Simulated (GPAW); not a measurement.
**Ti K-edge XANES of BaTiO3 (P4mm)**

What does one-electron theory with a core hole give for the Ti K edge of BaTiO3 (P4mm)?

Method: X-ray absorption from dipole matrix elements to empty bands, plane-wave PAW LDA+U, in GPAW 26.7.0.

An experiment to compare with: “Dielectric response of BaTiO3 electronic states under AC fields via microsecond time-resolved X-ray absorption spectroscopy” (2021, arxiv:2101.12483). The Ti K-edge X-ray absorption of an epitaxial barium titanate film was recorded with microsecond time resolution while a triangular AC voltage was applied. Changes in the pre-edge, shoulder and main-peak intensities were followed and compared with reference powders and multiple-scattering simulations. It reports Ti K-edge features by XANES, partial fluorescence yield on 650 nm epitaxial PLD film and standard powder; hump nearly flat in the film; the values are set beside the results at the end.

The database entry behind the starting cell differs from later determinations by our own check (c/a about 0.6 % short), so it need not match the best structure at ambient conditions.

## (1) The structure

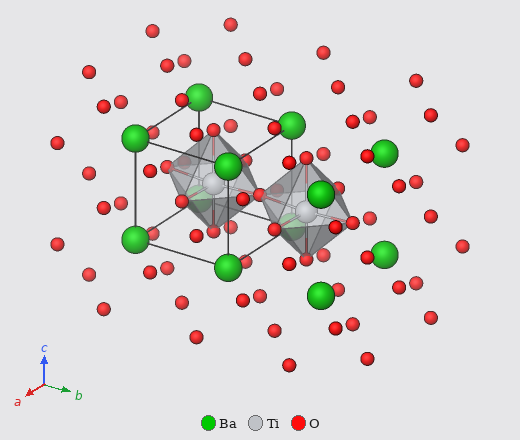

The cell as given, from a free direction (barium green, titanium light grey, oxygen red). 1×2×1 cells are drawn. Some periodic images of atoms are drawn too.

As a file:

```xyz
5
Lattice="3.9998 0.0000 0.0000 0.0000 3.9998 0.0000 0.0000 0.0000 4.0180" Properties=species:S:1:pos:R:3 pbc="T T T"
Ba    0.0000    0.0000    0.0000
Ti    1.9999    1.9999    1.9688
O     0.0000    1.9999    2.0773
O     1.9999    0.0000    2.0773
O     1.9999    1.9999    0.0763
```

## (2) The field without a hole

A plain self-consistent run shows whether there is a gap, which decides the set-up of the core-hole run.

scf.py

```python
import numpy as np
from ase import Atoms
from ase.parallel import parprint, paropen
from gpaw import GPAW, PW, FermiDirac, Mixer, MixerDif, setup_paths
from gpaw.test import gen
setup_paths.insert(0, '.')
gen('Ti', name='nch1s', xcname='LDA', corehole=(1, 0, 0), write_xml=True)
from gpaw.mpi import world
world.barrier()

atoms = Atoms('BaTiO3',
    cell=[[3.9998, 0, 0],
     [0, 3.9998, 0],
     [0, 0, 4.018]],
    scaled_positions=[[0, 0, 0],
     [0.5, 0.5, 0.49],
     [0, 0.5, 0.517],
     [0.5, 0, 0.517],
     [0.5, 0.5, 0.019]],
    pbc=True)
atoms.calc = calc = GPAW(legacy_gpaw=True, mode=PW(500, force_complex_dtype=True), xc='LDA', setups={'Ti': ':d,2', 1: 'nch1s:d,2'},
    kpts={'size': (6, 6, 6), 'gamma': True}, occupations=FermiDirac(0.05),
    charge=0, mixer=Mixer(0.05, 8, 50), maxiter=150,
    convergence={'density': 0.0001, 'eigenstates': 1e-6}, txt='scf.txt')
energy = atoms.get_potential_energy() + calc.get_reference_energy()
ef = calc.get_fermi_level()
out = dict(energy=energy, fermi=ef, forces=atoms.get_forces().tolist())
parprint(f'all-electron energy {energy:.4f} eV, Fermi level {ef:.4f} eV')
ev = np.array([[calc.get_eigenvalues(k, s) for k in range(len(calc.get_ibz_k_points()))] for s in range(calc.get_number_of_spins())])
out['homo'], out['lumo'], out['counts'] = ev[ev < ef].max(), ev[ev > ef].min(), sorted(set((ev < ef).sum((0, 2)).tolist()))
out['filled'] = (ev[:, 0] < ef).sum(1).tolist()
import json
with paropen('out.json', 'w') as f:
    json.dump(out, f)
```

Started as:

```console
$ OMP_NUM_THREADS=1 mpirun -n 4 gpaw python scf.py
```

Numbers of over 12 decimals in the logs are rounded to 6 here.

What it wrote:

```text
Input parameters:
  convergence: {density: 0.0001,
                eigenstates: 1e-06}
  kpts: {gamma: True,
         size: (6, 6, 6)}
  maxiter: 150
  mixer: {backend: pulay,
          beta: 0.05,
          method: separate,
          nmaxold: 8,
          weight: 50}
  mode: {ecut: 500.0,
         force_complex_dtype: True,
         name: pw}
  occupations: {fixmagmom: False,
                name: fermi-dirac,
                width: 0.05}
  setups: {1: nch1s:d,2,
           Ti: :d,2}

Initialize ...

[... PAW data sets ...]

Reference energy: -250365.446810  # eV

Spin-paired calculation

[... convergence settings ...]
Symmetries present (total): 8
  [... symmetry matrices ...]

216 k-points: 6 x 6 x 6 Monkhorst-Pack grid + [1/12,1/12,1/12]
40 k-points in the irreducible part of the Brillouin zone
       k-points in crystal coordinates                weights
   0:     0.00000000    0.00000000    0.00000000          1/216
   1:     0.00000000    0.00000000    0.16666667          2/216
   2:     0.00000000    0.00000000    0.33333333          2/216
   3:     0.00000000    0.00000000    0.50000000          1/216
   4:     0.16666667    0.00000000    0.00000000          4/216
   5:     0.16666667    0.00000000    0.16666667          8/216
   6:     0.16666667    0.00000000    0.33333333          8/216
   7:     0.16666667    0.00000000    0.50000000          4/216
   8:     0.16666667    0.16666667    0.00000000          4/216
   9:     0.16666667    0.16666667    0.16666667          8/216
          ...
  39:     0.50000000    0.50000000    0.50000000          1/216

Wave functions: Plane wave expansion
  Cutoff energy: 500.000 eV
  Number of coefficients (min, max): 1616, 1647
  Pulay-stress correction: 0.000000 eV/Ang^3 (de/decut=0.000000)
  Using FFTW library
  Wavefunction extrapolation:
    Improved wavefunction reuse through dual PAW basis

Occupation numbers: Fermi-Dirac:
  width: 0.0500  # eV

Eigensolver
   Davidson(niter=2)

Densities:
  Coarse grid: 21*21*21 grid
  Fine grid: 42*42*42 grid
  Total Charge: 0.000000

Density mixing:
  Method: separate
  Backend: pulay
  Linear mixing parameter: 0.05
  old densities: 8
  Width of damping distribution: 1.1
  Damping of long wavelength oscillations: 50

[... Hamiltonian set-up ...]
Number of atoms: 5
Number of atomic orbitals: 30
Number of bands in calculation: 28
Number of valence electrons: 40
Bands to converge: occupied

... initialized

Initializing position-dependent things.

Density initialized from atomic densities
Creating initial wave functions:
  28 bands from LCAO basis set

Positions:
   0 Ba     0.000000    0.000000    0.000000    ( 0.0000,  0.0000,  0.0000)
   1 Ti     1.999900    1.999900    1.968820    ( 0.0000,  0.0000,  0.0000)
   2 O      0.000000    1.999900    2.077306    ( 0.0000,  0.0000,  0.0000)
   3 O      1.999900    0.000000    2.077306    ( 0.0000,  0.0000,  0.0000)
   4 O      1.999900    1.999900    0.076342    ( 0.0000,  0.0000,  0.0000)

Unit cell:
           periodic     x           y           z      points  spacing
  1. axis:    yes    3.999800    0.000000    0.000000    21     0.1905
  2. axis:    yes    0.000000    3.999800    0.000000    21     0.1905
  3. axis:    yes    0.000000    0.000000    4.018000    21     0.1913

  Lengths:   3.999800   3.999800   4.018000
  Angles:   90.000000  90.000000  90.000000

Effective grid spacing dv^(1/3) = 0.1908

iter:   1   -46.502339
iter:   2   -44.777469   -0.87  -0.95
iter:   3   -41.123145   -0.84  -1.02
iter:   4   -41.121112   -2.16  -1.39
iter:   5   -41.211666   -1.90  -1.42
iter:   6   -41.299093   -1.56  -1.69
iter:   7   -41.278783   -3.02  -1.69
iter:   8   -41.241854   -3.77  -1.69
iter:   9   -41.015131   -2.19  -1.72
iter:  10   -41.014707   -3.44  -2.76
iter:  11   -41.015598c  -3.87  -2.93
iter:  12   -41.015354c  -4.54  -2.79
iter:  13   -41.014716c  -4.74  -2.85
iter:  14   -41.014224c  -4.93  -3.05
iter:  15   -41.014416c  -4.78  -3.49
iter:  16   -41.014280c  -5.68  -3.20
iter:  17   -41.014209c  -5.59  -3.40
iter:  18   -41.014209c  -7.21c -4.24c

Converged after 18 iterations.

Dipole moment: (-0.000000, -0.000000, -2.707171) |e|*Ang

Energy contributions relative to reference atoms: (reference = -250365.446810)

Kinetic:        +28.194669
Potential:      -30.683307
External:        +0.000000
XC:             -38.730098
Entropy (-ST):   -0.000000
Local:           +0.204525
SIC:             +0.000000
--------------------------
Free energy:    -41.014209
Extrapolated:   -41.014209

Showing only first 2 kpts
 Kpt  Band  Eigenvalues  Occupancy
  0    18      7.08992    2.00000
  0    19      7.08992    2.00000
  0    20      9.36011    0.00000
  0    21      9.54999    0.00000

  1    18      6.97403    2.00000
  1    19      6.97403    2.00000
  1    20      9.40278    0.00000
  1    21     10.00993    0.00000

Fermi level: 8.37988

Gap: 1.981 eV
Transition (v -> c):
  (s=0, k=39, n=19, [0.50, 0.50, 0.50]) -> (s=0, k=0, n=20, [0.00, 0.00, 0.00])
Direct/indirect transitions are different
Direct gap: 2.270 eV
Transition at: (s=0, k=0, n=19, [0.00, 0.00, 0.00])

Forces in eV/Ang:
  0 Ba    0.00000    0.00000    0.01412
  1 Ti    0.00000    0.00000    0.08717
  2 O     0.00000    0.00000   -0.11644
  3 O     0.00000    0.00000   -0.11644
  4 O     0.00000    0.00000    0.14757
Scalar-relativistic atomic LDA calculation for Ti (Titanium, Z=22)
Core hole in 1s state (1s occupation: 2.0)
600 radial gridpoints.
|------------------------------------------------|
|------------------------------------------------|
[... the atom generator's iteration count ...]

Energy contributions:
-------------------------
Kinetic:     +858.169401
XC:           -40.035523
Potential:  -1669.760805
-------------------------
Total:       -851.626927

state      eigenvalue         ekin         rmax
-----------------------------------------------
1s^2.0 :  -178.412898   235.142209        0.046
2s^2.0 :   -19.674824    40.676506        0.270
2p^6.0 :   -16.315972    39.591103        0.219
3s^2.0 :    -2.287902     8.427789        0.869
3p^6.0 :    -1.425558     7.161594        0.900
3d^2.0 :    -0.164024     3.704740        0.977
4s^2.0 :    -0.168799     0.875365        2.882
4p^0.0 :    -0.056429     0.465286        3.811
-----------------------------------------------
(units: Bohr and Hartree)

Generating PAW setup
Kinetic energy of the core from tauc = 793.509929
Cutoffs:
rc(s)=2.400
rc(p)=2.000
rc(d)=2.000
rc(vbar)=1.800
rc(comp)=2.300
rc(nct)=2.400

Kinetic energy of the core states: 789.184048
Charge: 0.0
Core electrons: 10.0
Valence electrons: 12.0
Pseudo-core charge: 0.000001
Shape function alpha=1.890
Pseudo-electron charge 6.382666
state    eigenvalue         norm
--------------------------------
3s(2) :    -2.287902     0.302066
4s(2) :    -0.168799     0.990650
3p(6) :    -1.425558     0.436626
4p(0) :    -0.056429     0.981035
3d(2) :    -0.164024     0.588737
*d    :     0.835976
--------------------------------

Diagonalizing with gridspacing h=0.050

state   all-electron     PAW
-------------------------------
3s:      -2.287902    -2.288205
3p:      -1.425558    -1.426242
3d:      -0.164024    -0.164519
*f:                    0.065395
-------------------------------
all-electron energy -250406.4610 eV, Fermi level 8.3799 eV
```

Wall time 12 s (4 MPI ranks of Intel Xeon Platinum 8488C (Sapphire Rapids), shared host); peak memory 0.2 GiB.

The mesh shows a gap of 1.98 eV, so the hole is first treated in a charged cell, without the excited electron.

## (3) Spectrum without a core hole, Ti atom 2

Without a hole the spectrum is the empty density of states of the right symmetry on the absorber, weighted by matrix elements. It needs only the small cell and serves as the baseline. The data set with a hole of occupation 0 only carries the core orbital.

The absorber has 1 O at 1.89 Å, 4 O at 2.00 Å and 1 O at 2.13 Å (distorted octahedral, site symmetry 4mm).

xas.py

```python
import numpy as np
from ase import Atoms
from ase.parallel import parprint, paropen
from gpaw import GPAW, PW, FermiDirac, Mixer, MixerDif, setup_paths
from gpaw.test import gen
setup_paths.insert(0, '.')
gen('Ti', name='nch1s', xcname='LDA', corehole=(1, 0, 0), write_xml=True)
from gpaw.mpi import world
world.barrier()

atoms = Atoms('BaTiO3',
    cell=[[3.9998, 0, 0],
     [0, 3.9998, 0],
     [0, 0, 4.018]],
    scaled_positions=[[0, 0, 0],
     [0.5, 0.5, 0.49],
     [0, 0.5, 0.517],
     [0.5, 0, 0.517],
     [0.5, 0.5, 0.019]],
    pbc=True)
atoms.calc = calc = GPAW(legacy_gpaw=True, mode=PW(500, force_complex_dtype=True), xc='LDA', setups={'Ti': ':d,2', 1: 'nch1s:d,2'},
    kpts={'size': (6, 6, 6), 'gamma': True}, occupations=FermiDirac(0.02),
    charge=0, mixer=Mixer(0.05, 8, 50), maxiter=150,
    convergence={'density': 0.0001, 'eigenstates': 1e-6}, txt='scf.txt')
energy = atoms.get_potential_energy() + calc.get_reference_energy()
ef = calc.get_fermi_level()
out = dict(energy=energy, fermi=ef, forces=atoms.get_forces().tolist())
parprint(f'all-electron energy {energy:.4f} eV, Fermi level {ef:.4f} eV')
ev = np.array([[calc.get_eigenvalues(k, s) for k in range(len(calc.get_ibz_k_points()))] for s in range(calc.get_number_of_spins())])
out['homo'], out['lumo'], out['counts'] = ev[ev < ef].max(), ev[ev > ef].min(), sorted(set((ev < ef).sum((0, 2)).tolist()))
out['filled'] = (ev[:, 0] < ef).sum(1).tolist()

from ase.units import Ha
from gpaw.xas import dipole_matrix_elements
nb = int(calc.get_number_of_electrons() / 2) + 47
top, nb = nb, nb + 8 + nb // 12
nscf = calc.fixed_density(kpts={'size': (6, 6, 6), 'gamma': True}, nbands=nb,
    convergence={'bands': top, 'eigenstates': 5e-3}, maxiter=60, txt='nscf.txt')
cell = atoms.cell.array
ops = [cell.T @ U.T @ np.linalg.inv(cell.T) for U in nscf.wfs.kd.symmetry.op_scc]
filled = [20]  # bands filled in the ground state, by spin
E = np.arange(-25, 34, 0.1)
fwhm = np.interp(E, [4, 25], [0.94, 3.5])
Y, X, zero, highest = 0, 0, 1e9, 1e9
for spin in range(nscf.get_number_of_spins()):
    wfs = nscf.wfs
    mine = wfs.bd.get_slice()  # this rank's bands
    A = dipole_matrix_elements(wfs.setups[1])
    eps = np.zeros((wfs.kd.nibzkpts, nb))
    d = np.zeros((3, A.shape[1], wfs.kd.nibzkpts, nb), complex)
    for kpt in wfs.kpt_u:
        if kpt.s == spin and 1 in kpt.P_ani:
            eps[kpt.k, mine] = kpt.eps_n * Ha
            d[:, :, kpt.k, mine] = (kpt.weight * wfs.nspins / 2) ** 0.5 * np.inner(A, kpt.P_ani[1])
    world.sum(eps)
    world.sum(d)
    T = np.einsum('amkn,bmkn->abkn', d, d.conj()).real
    T = sum(np.einsum('ai,ijkn,bj->abkn', R, T, R) for R in ops) / len(ops)
    empty = np.ones_like(eps, bool) & (np.arange(nb) >= filled[spin])
    zero, highest = min(zero, eps[empty].min()), min(highest, eps[:, top - 1].min())
    lines = [(eps, T, empty)] if spin == 0 else lines + [(eps, T, empty)]
for eps, T, empty in lines:
    f = np.einsum('aakn->akn', T).reshape(3, -1)
    x = eps.ravel() - zero
    w = np.interp(x, E, fwhm) / 2.35482
    g = np.exp(-0.5 * ((E[:, None] - x) / w) ** 2) / (w * (2 * np.pi) ** 0.5)
    Y = Y + (f * empty.ravel()) @ g.T
    X = X + (f * ~empty.ravel()) @ g.T
out.update(E=E.round(2).tolist(), xas=Y.tolist(), xes=X.tolist(), zero=zero, valid=highest - zero, nk=len(eps), nb=nb)
for i in range(0, len(E), 10):
    parprint(f'{E[i]:7.2f}', *(f'{v:10.3e}' for v in Y[:, i]))
import json
with paropen('out.json', 'w') as f:
    json.dump(out, f)
```

Started as:

```console
$ OMP_NUM_THREADS=1 mpirun -n 4 gpaw python xas.py
```

What it wrote:

```text
Input parameters:
  convergence: {density: 0.0001,
                eigenstates: 1e-06}
  kpts: {gamma: True,
         size: (6, 6, 6)}
  maxiter: 150
  mixer: {backend: pulay,
          beta: 0.05,
          method: separate,
          nmaxold: 8,
          weight: 50}
  mode: {ecut: 500.0,
         force_complex_dtype: True,
         name: pw}
  occupations: {fixmagmom: False,
                name: fermi-dirac,
[...]
*d    :     0.835976
--------------------------------

Diagonalizing with gridspacing h=0.050

state   all-electron     PAW
-------------------------------
3s:      -2.287902    -2.288205
3p:      -1.425558    -1.426242
3d:      -0.164024    -0.164519
*f:                    0.065395
-------------------------------
all-electron energy -250406.4610 eV, Fermi level 8.2401 eV
[...]
32.00  5.166e-07  5.166e-07  4.780e-07
  33.00  4.823e-07  4.823e-07  4.379e-07
[key lines of the parts left out:]
Converged after 18 iterations.
Dipole moment: (-0.000000, -0.000000, -2.707171) |e|*Ang
Free energy:    -41.014209
Fermi level: 8.24011
```

Run time: 22 s. Hardware: 4 MPI ranks; peak memory 0.26 GiB; 86 s of CPU time.

The Ti K spectrum, Ti atom 2, no core hole (energy from the lowest empty level; intensity scaled to a mean of 1 over the first 20 eV; polarised curves are means over the symmetry-equivalent atoms):

```
E (eV)  isotropic  ε ⊥ c  ε ∥ c
  -2.0       0.00   0.00   0.00
  -0.5       0.00   0.00   0.00
   1.0       0.04   0.04   0.04
   2.5       0.18   0.13   0.27
   4.0       0.41   0.35   0.54
   5.5       0.31   0.28   0.37
   7.0       0.15   0.16   0.13
   8.5       0.11   0.11   0.10
  10.0       0.26   0.26   0.26
  11.5       1.49   1.45   1.58
  13.0       2.15   2.13   2.21
  14.5       1.97   2.00   1.93
  16.0       1.81   1.81   1.79
  17.5       2.05   2.09   1.98
  19.0       2.03   2.09   1.92
  20.5       1.71   1.76   1.60
  22.0       1.83   1.87   1.75
  23.5       2.01   2.04   1.94
  25.0       2.11   2.14   2.03
  26.5       2.06   2.11   1.97
  28.0       1.67   1.71   1.59
  29.5       1.41   1.44   1.35
  31.0       1.39   1.42   1.33
```

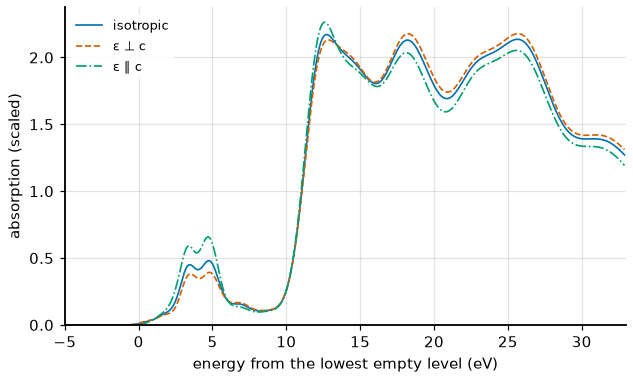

The Ti K edge, Ti atom 2, no core hole: main maxima at 12.7, 18.2 and 25.7 eV.

Main maxima below 30 eV (height): 4.8 eV (0.48), 12.7 eV (2.17), 18.2 eV (2.13) and 25.7 eV (2.14). A K edge sees empty p states. The weak features of the first eV are p character mixed into the empty d bands; the main 4p edge lies above them.

The same matrix elements for filled bands give the Ti K emission of Ti atom 2 (ground-state approximation; energy from the lowest empty level, largest value 1):

```
E (eV)  emission
 -24.0      0.00
 -22.5      0.00
 -21.0      0.00
 -19.5      0.01
 -18.0      0.80
 -16.5      0.00
 -15.0      0.00
 -13.5      0.00
 -12.0      0.02
 -10.5      0.00
  -9.0      0.00
  -7.5      0.00
  -6.0      0.24
  -4.5      0.83
  -3.0      0.20
  -1.5      0.00
   0.0      0.00
   1.5      0.00
   3.0      0.00
```

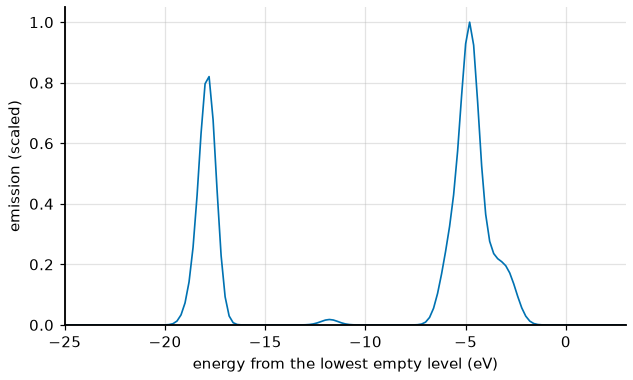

X-ray emission from the filled bands.

Emission maxima: -17.8 eV (0.82) and -4.8 eV (1.00).

## (4) Supercell without a hole, the energy reference

The photon energy needs a difference of total energies, so the cell and mesh of the coming hole run are first run without a hole.

scf.py: that of step 2 with these lines changed.

```diff
@@ -10,14 +10,19 @@
 
-atoms = Atoms('BaTiO3',
-    cell=[[3.9998, 0, 0],
-     [0, 3.9998, 0],
-     [0, 0, 4.018]],
+atoms = Atoms('Ba2Ti2O6',
+    cell=[[-3.9998, 3.9998, 0],
+     [-3.9998, -3.9998, 0],
+     [3.9998, 0, 4.018]],
     scaled_positions=[[0, 0, 0],
-     [0.5, 0.5, 0.49],
-     [0, 0.5, 0.517],
-     [0.5, 0, 0.517],
-     [0.5, 0.5, 0.019]],
+     [0.5, 0.5, 0],
+     [0.245, 0.745, 0.49],
+     [0.745, 0.245, 0.49],
+     [0.5085, 0.0085, 0.517],
+     [0.0085, 0.5085, 0.517],
+     [0.0085, 0.0085, 0.517],
+     [0.5085, 0.5085, 0.517],
+     [0.0095, 0.5095, 0.019],
+     [0.5095, 0.0095, 0.019]],
     pbc=True)
-atoms.calc = calc = GPAW(legacy_gpaw=True, mode=PW(500, force_complex_dtype=True), xc='LDA', setups={'Ti': ':d,2', 1: 'nch1s:d,2'},
-    kpts={'size': (6, 6, 6), 'gamma': True}, occupations=FermiDirac(0.05),
+atoms.calc = calc = GPAW(legacy_gpaw=True, mode=PW(500, force_complex_dtype=True), xc='LDA', setups={'Ti': ':d,2', 2: 'nch1s:d,2'},
+    kpts={'size': (5, 5, 5), 'gamma': True}, occupations=FermiDirac(0.02),
     charge=0, mixer=Mixer(0.05, 8, 50), maxiter=150,
```

Started as:

```console
$ OMP_NUM_THREADS=1 mpirun -n 4 gpaw python scf.py
```

What it wrote:

```text
Input parameters:
  convergence: {density: 0.0001,
                eigenstates: 1e-06}
  kpts: {gamma: True,
         size: (5, 5, 5)}
  maxiter: 150
  mixer: {backend: pulay,
          beta: 0.05,
          method: separate,
          nmaxold: 8,
          weight: 50}
  mode: {ecut: 500.0,
         force_complex_dtype: True,
         name: pw}
  occupations: {fixmagmom: False,
                name: fermi-dirac,
[...]
4s(2) :    -0.168799     0.990650
3p(6) :    -1.425558     0.436626
4p(0) :    -0.056429     0.981035
3d(2) :    -0.164024     0.588737
*d    :     0.835976
--------------------------------

Diagonalizing with gridspacing h=0.050

state   all-electron     PAW
-------------------------------
3s:      -2.287902    -2.288205
3p:      -1.425558    -1.426242
3d:      -0.164024    -0.164519
*f:                    0.065395
-------------------------------
all-electron energy -500812.9310 eV, Fermi level 8.2379 eV
[key lines of the parts left out:]
Converged after 17 iterations.
Dipole moment: (3.802297, -0.000000, -5.413826) |e|*Ang
Free energy:    -82.037370
Fermi level: 8.23785
```

Wall time 32 s (4 MPI ranks); peak memory 0.27 GiB.

Reference energy: -500812.931 eV with the cores included.

[end of part 1 of 3]

[Banner, clock and machine lines of the logs are left out without a mark of their own.]

[Logs are printed without paths, hosts, clocks, repeated set-up lines and the standing remarks that a program may print on its own settings, such as how far it seeks lower states.]

[Hosts, paths, dates, database ids (printed as entryN), source tags and the programs' standing remarks are cut or masked in the printed files.]

[Lists of maxima count a maximum above −3 eV only where it reaches 4 % of the highest in the window and stands out from its surroundings by 2 % of it (1.5 % where it reaches 55 %); shoulders and weaker maxima are passed over, and of the rest the first, up to two pre-edge ones and the few strongest are named.]

[This study's Quantum ESPRESSO runs used version 7.5.]
